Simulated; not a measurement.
# Relaxation around Lu on the Li site in LiCl

Lu on the Li site in LiCl, a crystal with space group Fm3̄m: charge state +2, in a supercell of 32 atoms. The atoms were relaxed with LDA.

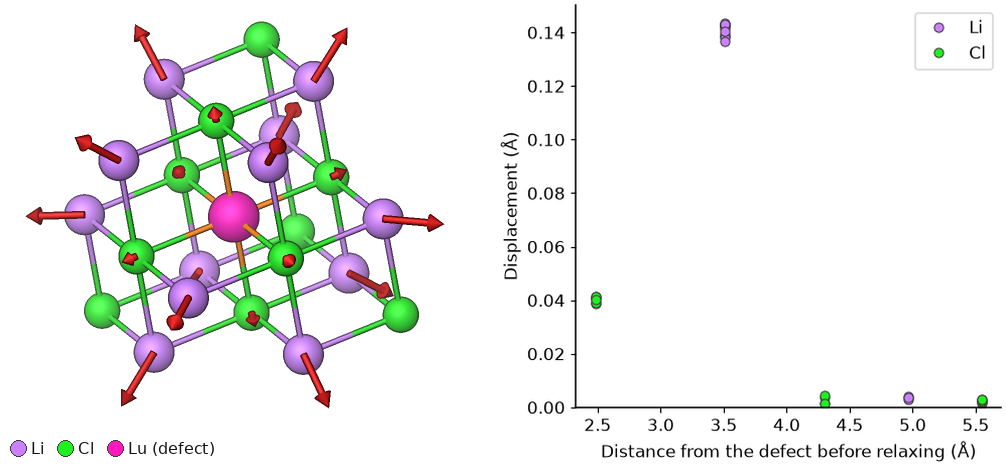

Left: the surroundings of the defect before relaxing, with arrows 10 times as long as the displacements. Right: how far each other atom moves.

The nearest neighbours of the Lu atom are six Cl. Their distance from it grows from 2.48 to 2.52 Å on average. The largest displacement of another atom is 0.14 Å; beyond 4.3 Å, half the shortest distance between a defect and its periodic image, no atom moves by more than 0.01 Å.

Cost of the run (relaxation of atoms, LDA, Li15LuCl16, 32 atoms, charge +2, k-mesh 1×1×1, cutoff 420 eV): 2.3 s of wall time on 4 threads of AMD EPYC 9R45 (Zen 5), shared host.
